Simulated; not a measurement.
# NaH: thermal expansion from first principles

NaH in the cubic space group Fm3̄m; a = 4.927 Å. Computed with RPBE phonons in the quasi-harmonic approximation.

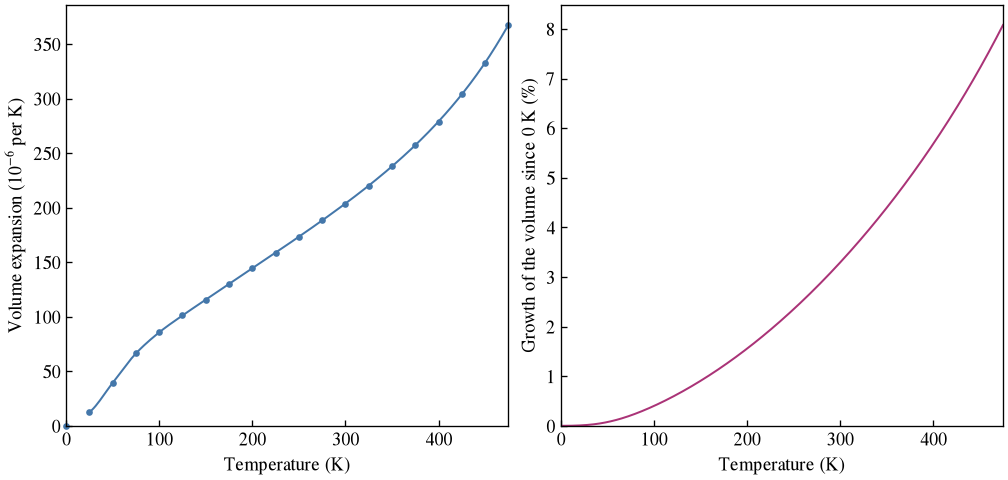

At 300 K the volume grows by 203.8 × 10⁻⁶ per kelvin, which is 67.9 × 10⁻⁶ for a length. From 0 to 475 K the volume grows by 8.08 % in all. These are quasi-harmonic values: phonons at several volumes, no other anharmonic effects.

Wall times in the study that this comes from, which may hold more runs than are used here (unnamed code, RPBE, NaH, 2 atoms, k-mesh 8×8×8), all on 4 threads of Arm Neoverse V2, shared host:

| run | cutoff | q-mesh | wall time |
| --- | --- | --- | --- |
| cell relaxation | 420 eV | – | 1.4 s |
| DFPT phonons and thermal expansion | 487.2 eV | 4×4×4 | 4 min |
